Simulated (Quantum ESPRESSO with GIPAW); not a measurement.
# K₃SO₄F: what parts the ³⁹K shieldings of K(1) and K(2)

K₃SO₄F, tetragonal, space group I4/mcm (No. 140). GIPAW with PBEsol, as programmed for Quantum ESPRESSO, gave the shielding tensors, after the atoms had been relaxed in the given cell. The method adds up four parts: the currents of the core electrons, of the valence electrons as smooth waves, and two corrections for what these waves miss close to the nucleus, one diamagnetic and one paramagnetic.

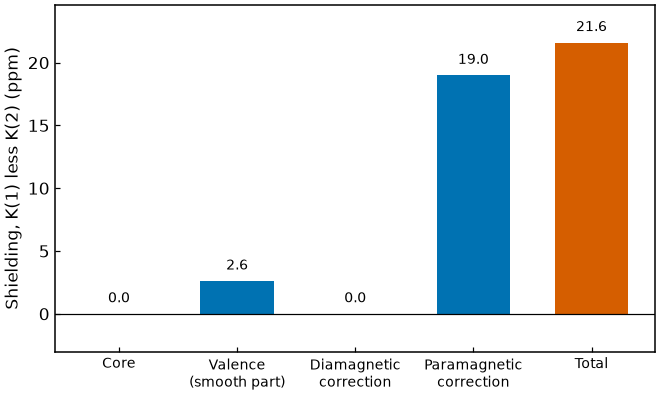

| site | neighbours | core | valence | diamagnetic corr. | paramagnetic corr. | shielding (ppm) |
| --- | --- | --- | --- | --- | --- | --- |
| K(2) | two F and six O at 2.68 to 3.02 Å | 1192.4 | 121.0 | −3.5 | −114.6 | 1195.2 |
| K(1) | two F and eight O at 2.77 to 3.09 Å | 1192.4 | 123.6 | −3.5 | −95.7 | 1216.8 |

K(1) is shielded by 21.6 ppm more than K(2). Most of this, 19.0 ppm, comes from the paramagnetic correction. The core part is that of the free atom and so the same on both. Paramagnetic currents need empty states that the field can mix in, so they answer to bonding far more than diamagnetic ones do. Whether K₃SO₄F takes this structure at room conditions isn't tested here.

Unless a measurement is named, the values are calculated.

Measured cost of this study's runs, whether or not they are used above (PBEsol, K3SO4F, 18 atoms, k-mesh 3×3×3, cutoff 55 Ry), all on 8 MPI ranks of Arm Neoverse N1, shared host:

| program | run | wall time |
| --- | --- | --- |
| Quantum ESPRESSO's pw.x | SCF | 4.9 min |
| Quantum ESPRESSO's gipaw.x | NMR shieldings | 22 min |

Each time is that of one step. Some steps read the files of earlier runs, which need not all be listed here.

[This study's Quantum ESPRESSO runs used a patched development version (8.0dev).]
